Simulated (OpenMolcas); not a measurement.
**Ir⁵⁺ among point charges: CASSCF and CASPT2 levels and susceptibility**

Aim: the splitting of the states of Ir⁵⁺ in the field of 6 point charges, its lowest levels with spin-orbit coupling and its magnetic susceptibility.

The numbers are computed with OpenMolcas 26.06 (state-averaged CASSCF and CASPT2, spin-orbit coupling by RASSI with atomic mean-field integrals), except any that are marked as measured or tabulated.

### Step 1. What is computed

| Quantity | Value |
| --- | --- |
| Species | Ir⁵⁺ (iridium, Z = 77, 72 electrons) |
| Basis | ANO-RCC-VDZP [7s6p4d2f], 59 functions |
| Scalar Hamiltonian | DKH2, point nucleus |
| Inactive shells | 1s 2s 2p 3s 3p 3d 4s 4p 4d 4f 5s 5p |
| Active space | 4 electrons in 5 orbitals (5d) |
| Some configurations of this space | 5d4 |
| Orbitals | optimised for each spin and parity, averaged over all roots |

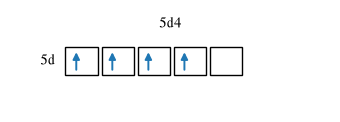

The shells outside the core, filled by Hund's rule for the drawing.

The ion sits among 6 point charges of -1.5 e arranged as an octahedron (Oh), 1.97 Å from the ion.

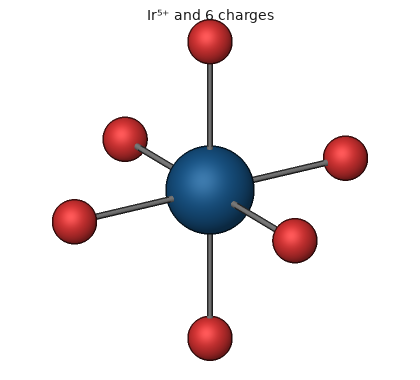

The ion and the point charges (red).

The work runs as a chain of OpenMolcas steps in one folder; each step below is one input file. Labels, J, g values, rates, χT and fits are worked out afterwards by a script from the matrices that RASSI stores. The input lists half of the charges; inversion (Group=XYZ) makes the rest.

### Step 2. Basis and integrals

File a.inp:

```
&GATEWAY
Coord
1

Ir 0.0 0.0 0.0
Basis=ANO-RCC-VDZP
Group=XYZ
NoMove
AngMom=0.0 0.0 0.0
AMFI
XField
3 Angstrom 0
1.970000 0.000000 0.000000 -1.500000
0.000000 1.970000 0.000000 -1.500000
0.000000 0.000000 1.970000 -1.500000
&SEWARD
```

Started as:

```console
$ OMP_NUM_THREADS=1 MOLCAS_MEM=1689 MOLCAS_PROJECT=a pymolcas a.inp > a.log
```

The program printed:

```text
Basis set label: IR.ANO-RCC...7S6P4D2F.

      Electronic valence basis set:
      ------------------
      Associated Effective Charge  77.000000 au
      Associated Actual Charge     77.000000 au
      Nuclear Model: Point charge

      Shell  nPrim  nBasis  Cartesian Spherical Contaminant
         s      24       7        X
         p      21       6        X
         d      15       4                 X
         f      11       2                 X
                  Relativistic Douglas-Kroll-Hess integrals:
                    - DKH order of Hamiltonian: 2
                    - DKH order of Properties : 0
                  Atomic mean-field integrals
```

### Step 3. CASSCF: quintets of even parity, 5 roots

File a.inp:

```
&RASSCF
FileOrb=start.orb
Symmetry=1
Spin=5
nActEl=4 0 0
Inactive=15 19
Ras2=5 0
CIRoot=5 5 1
SDav=5
CIMx=300
Iter=120 100
PrWF=0.3
OrbListing=Nothing
MaxOrb=0
>>> COPY $Project.JobIph JOB001
```

start.orb holds the contracted functions of the basis, ordered by shell, or the orbitals of the step before.

The program printed, shortened:

```text
[...]
      Number of active orbitals                  5
[...]
      Spin quantum number                      2.0
[...]
      Active orbitals                            5   0
[...]
      Number of CSFs                             5
      Number of root(s) required                 5
[...]
      Convergence after  7 iterations
[...]
      Natural orbitals and occupation numbers for root  1
      sym 1:   1.000000   1.000000  -0.000000   1.000000   1.000000
      Natural orbitals and occupation numbers for root  2
      sym 1:   1.000000   1.000000  -0.000000   1.000000   1.000000
      Natural orbitals and occupation numbers for root  3
      sym 1:   1.000000  -0.000000   1.000000   1.000000   1.000000
::    RASSCF root number  1 Total energy: -17817.27510435
::    RASSCF root number  2 Total energy: -17817.27510435
::    RASSCF root number  3 Total energy: -17817.24543520
::    RASSCF root number  4 Total energy: -17817.24543520
::    RASSCF root number  5 Total energy: -17817.24543520
```

### Step 4. CASSCF: triplets of even parity, 45 roots

File a.inp:

```
&RASSCF
FileOrb=start.orb
Symmetry=1
Spin=3
nActEl=4 0 0
Inactive=15 19
Ras2=5 0
CIRoot=45 45 1
SDav=45
CIMx=300
Iter=120 100
PrWF=0.3
OrbListing=Nothing
MaxOrb=0
>>> COPY $Project.JobIph JOB002
```

The program printed, shortened:

```text
[...]
      Number of active orbitals                  5
[...]
      Spin quantum number                      1.0
[...]
      Active orbitals                            5   0
[...]
      Number of CSFs                            45
      Number of root(s) required                45
[...]
      Convergence after  7 iterations
[...]
      Natural orbitals and occupation numbers for root  1
      sym 1:   0.998593   0.042516   1.000989   1.833006   0.124896
      Natural orbitals and occupation numbers for root  2
      sym 1:   1.833426   1.000854   0.042585   0.998639   0.124496
      Natural orbitals and occupation numbers for root  3
      sym 1:   1.832089   0.999451   0.125736   1.000330   0.042393
::    RASSCF root number  1 Total energy: -17817.20482081
::    RASSCF root number  2 Total energy: -17817.20482081
::    RASSCF root number  3 Total energy: -17817.20482081
[...]
::    RASSCF root number 27 Total energy: -17817.12768620
::    RASSCF root number 28 Total energy: -17817.12373364
::    RASSCF root number 29 Total energy: -17817.12373364
::    RASSCF root number 30 Total energy: -17817.12373364
```

### Step 5. Reference wave functions, singlets of even parity, 50 roots

File a.inp:

```
&RASSCF
FileOrb=start.orb
Symmetry=1
Spin=1
nActEl=4 0 0
Inactive=15 19
Ras2=5 0
CIRoot=50 50 1
SDav=50
CIMx=300
Iter=120 100
PrWF=0.3
OrbListing=Nothing
MaxOrb=0
>>> COPY $Project.JobIph JOB003
```

The program printed, shortened:

```text
[...]
      Number of active orbitals                  5
[...]
      Spin quantum number                      0.0
[...]
      Active orbitals                            5   0
[...]
      Number of CSFs                            50
      Number of root(s) required                50
[...]
      Convergence after  7 iterations
[...]
      Natural orbitals and occupation numbers for root  1
      sym 1:   1.787098   0.976550   1.013235   0.118767   0.104350
      Natural orbitals and occupation numbers for root  2
      sym 1:   1.787592   0.914787   1.079478   0.113168   0.104975
      Natural orbitals and occupation numbers for root  3
      sym 1:   0.976780   1.777118   1.013621   0.119408   0.113074
::    RASSCF root number  1 Total energy: -17817.15930783
::    RASSCF root number  2 Total energy: -17817.15930783
::    RASSCF root number  3 Total energy: -17817.15930783
[...]
::    RASSCF root number 27 Total energy: -17817.07405179
::    RASSCF root number 28 Total energy: -17817.06209924
::    RASSCF root number 29 Total energy: -17817.06128401
::    RASSCF root number 30 Total energy: -17817.06128401
```

### Step 6. State interaction with spin-orbit coupling

File a.inp:

```
&RASSI
NrOfJobIphs=3 5 45 50
1 2 3 4 5
1 2 3 4 5 6 7 8 9 10 11 12 13 14 15 16 17 18 19 20 21 22 23 24 25 26 27
28 29 30 31 32 33 34 35 36 37 38 39 40 41 42 43 44 45
1 2 3 4 5 6 7 8 9 10 11 12 13 14 15 16 17 18 19 20 21 22 23 24 25 26 27
28 29 30 31 32 33 34 35 36 37 38 39 40 41 42 43 44 45 46 47 48 49 50
IphNames
JOB001
JOB002
JOB003
EJob
SpinOrbit
DIPRint=1.0
SOCoupling=1000.0
Subsets=2
Property=9
'ANGMOM' 1 'ANGMOM' 2 'ANGMOM' 3 'MLTPL  1' 1 'MLTPL  1' 2 'MLTPL  1' 3
'AMFI' 1 'AMFI' 2 'AMFI' 3
SOProperty=3
'ANGMOM' 1 'ANGMOM' 2 'ANGMOM' 3
```

The program printed, shortened:

```text
SPIN-FREE ENERGIES:
  (Shifted by EMIN (a.u.) =     -17817.2751043493)
 SF State       Relative EMIN(au)   Rel lowest level(eV)    D:o, cm**(-1)      L_eff
     1             0.0000000000        0.0000000000              0.0000         2.0
     2             0.0000000000        0.0000000000              0.0000         2.0
     3             0.0296691460        0.8073385901           6511.6249         2.0
     4             0.0296691460        0.8073385901           6511.6249         2.0
     5             0.0296691460        0.8073385901           6511.6249         2.0
     6             0.0702835363        1.9125124517          15425.4532         4.2
     7             0.0702835363        1.9125124517          15425.4532         4.2
     8             0.0702835363        1.9125124517          15425.4532         4.2
     9             0.0912544638        2.4831604617          20028.0398         4.9
    10             0.0912544638        2.4831604617          20028.0398         4.9
[...]
Eigenvalues of complex Hamiltonian:
   -----------------------------------
  (Shifted by EMIN (a.u.) =     -17817.2751043493)
 SO State       Relative EMIN(au)   Rel lowest level(eV)    D:o, cm**(-1)     J-value
     1            -0.0661882315        0.0000000000              0.0000         0.6
     2            -0.0410642936        0.6836571795           5514.0670         1.1
     3            -0.0410642936        0.6836571796           5514.0670         1.1
     4            -0.0410642936        0.6836571796           5514.0670         1.1
     5            -0.0239445088        1.1495102545           9271.4255         1.8
     6            -0.0239445088        1.1495102545           9271.4255         1.7
     7            -0.0192693912        1.2767266868          10297.4952         2.0
     8            -0.0192693912        1.2767266867          10297.4952         1.8
     9            -0.0192693912        1.2767266867          10297.4952         2.0
    10            -0.0118001523        1.4799750314          11936.8036         2.4
    11             0.0048475376        1.9329817516          15590.5492         2.3
[...]
```

These steps took 38 s in all on 1 thread, shared host.

States without spin-orbit coupling:

```
state  degeneracy  E (cm-1)  free-ion L (%)
   5E           2         0         D (100)
  5T2           3      6512         D (100)
  3T1           3     15425          H (56)
   3E           2     20028          H (94)
  3T1           3     21080          H (43)
  3T2           3     21581          H (49)
  3A2           1     23209         F (100)
  3A1           1     23921         G (100)
  1T2           3     25414          I (49)
   1E           2     25959          I (82)
  3T1           3     26462          H (71)
   3E           2     26652          G (78)
  3T2           3     27561          H (45)
  3T1           3     28749          G (51)
  1A1           1     29810          G (42)
  1A2           1     29912          I (98)
  1T2           3     30329          I (58)
  1T1           3     31632          I (53)
  3T2           3     32355          G (75)
  3T1           3     33222          F (40)
   3E           2     33787          D (81)
   1E           2     35447          G (64)
  3T2           3     35452          D (91)
  1T2           3     36142          I (87)
```

With spin-orbit coupling:

```
E (cm-1)  Degeneracy  Label  2S+1
     0.0           1     A1     5
    5514           3     T1     5
    9271           2      E     5
   10297           3     T2     5
   11937           1     A2     5
   15591           3     T2     5
   16313           3     T1     5
   17311           1     A1     5
   17862           2      E     5
   18308           3     T1     5
   18421           3     T2     5
   21470           1     A1     3
   24371           3     T2     3
   24816           2      E     3
   25946           3     T1     3
   27815           3     T1     3
   30310           3     T2     3
   31128           1     A1     3
   31475           3     T2     3
   31729           3     T1     3
   31825           2      E     3
   33365           3     T1     3
   34192           2      E     3
   34802           1     A2     3
```

The table of states holds 24 of 43 computed; the rest, higher up, is left out.

Powder χT (cm³ K/mol): 0.00 at 2 K, 0.00 at 5 K, 0.00 at 10 K, 0.00 at 20 K, 0.01 at 50 K, 0.02 at 100 K, 0.03 at 150 K, 0.04 at 200 K, 0.05 at 250 K, 0.05 at 300 K.

A ligand-field fit to the states below 45000 cm-1 gives 10Dq = 6758 cm-1, B = 939 cm-1 and C = 3903 cm-1 (C/B = 4.16), with a deviation of 73 cm-1.

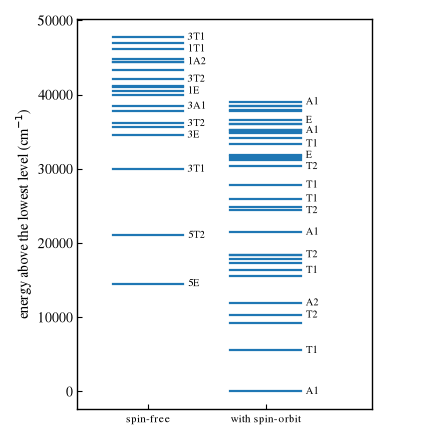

The states in the field without (left) and with (right) spin-orbit coupling.

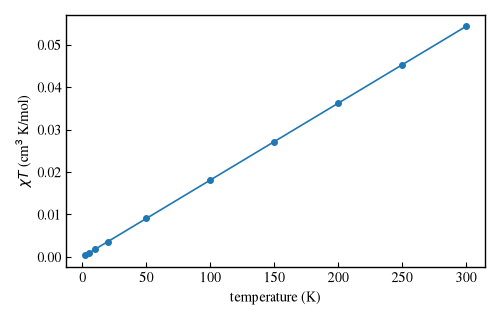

χT against temperature.

(Continued in part 2 of 2.)
